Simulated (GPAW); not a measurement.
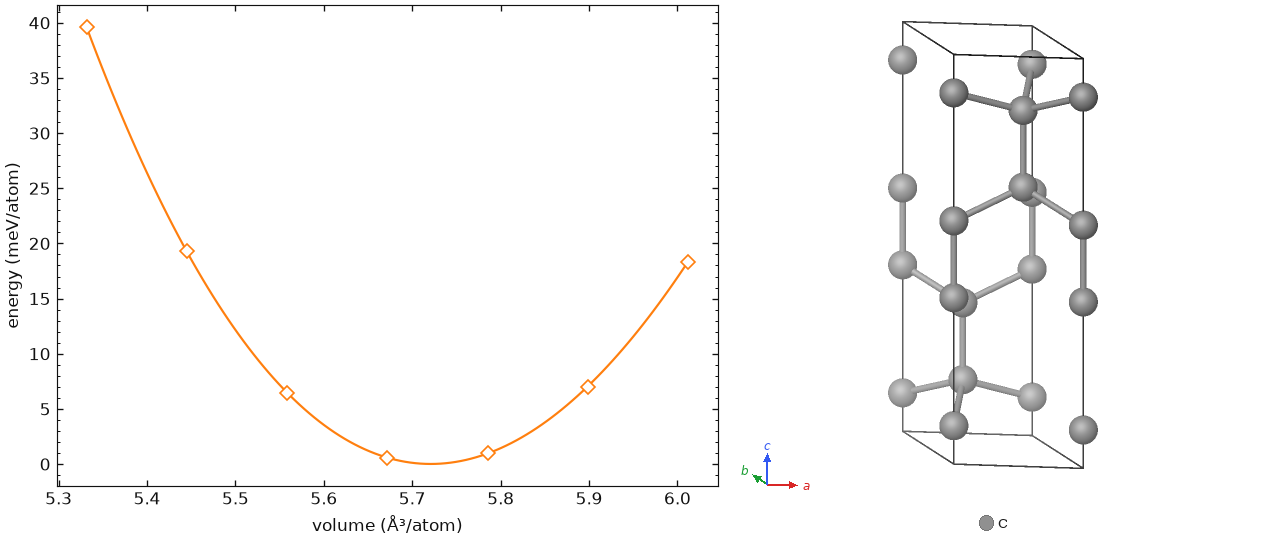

The plot gives the computed energy against volume for C, space group P6_3/mmc (No. 194). The conventional cell is drawn beside the plot.

Cell as given: a = 2.522 Å, b = 2.522 Å, c = 8.237 Å, α = 90.00°, β = 90.00°, γ = 120.00°; 8 atoms.

Computed with GPAW 26.7.0: PAW DFT in plane waves, on a grid or in atomic orbitals, no spin polarisation; energies at scaled volumes of the given cell, shape and fractions fixed, counted from the fit's minimum, third-order Birch-Murnaghan fit. Level: optB88-vdW.

| setting | value |
| --- | --- |
| k mesh | 7×7×2 |
| occupations | Fermi–Dirac |
| smearing width | 0.05 eV |
| potentials | GPAW PAW data sets (gpaw data 1.2.1) |
| wave cutoff | 800 eV |
| program settings | basis pw |

Question: Give the fitted equation-of-state parameters.

Answer: A third-order Birch–Murnaghan fit gives V0 = 5.72 Å³/atom, B0 = 429 GPa and B′ = 3.7.

Limits of the calculation: coarse k mesh; shape and atomic fractions are frozen while scaling, which makes layered, chain and framework solids too stiff.

The computed values:

| volume (Å³/atom) | energy (meV/atom) |
| --- | --- |
| 5.3317 | 39.66 |
| 5.4452 | 19.29 |
| 5.5586 | 6.47 |
| 5.6720 | 0.58 |
| 5.7855 | 0.96 |
| 5.8989 | 7.02 |
| 6.0124 | 18.34 |

Time and hardware: the optB88-vdW equation of state behind this (8 atoms in its input) needed 1.9 min of wall time on one thread of Intel Xeon Platinum 8488C (Sapphire Rapids). The host was shared, so the time is rough.
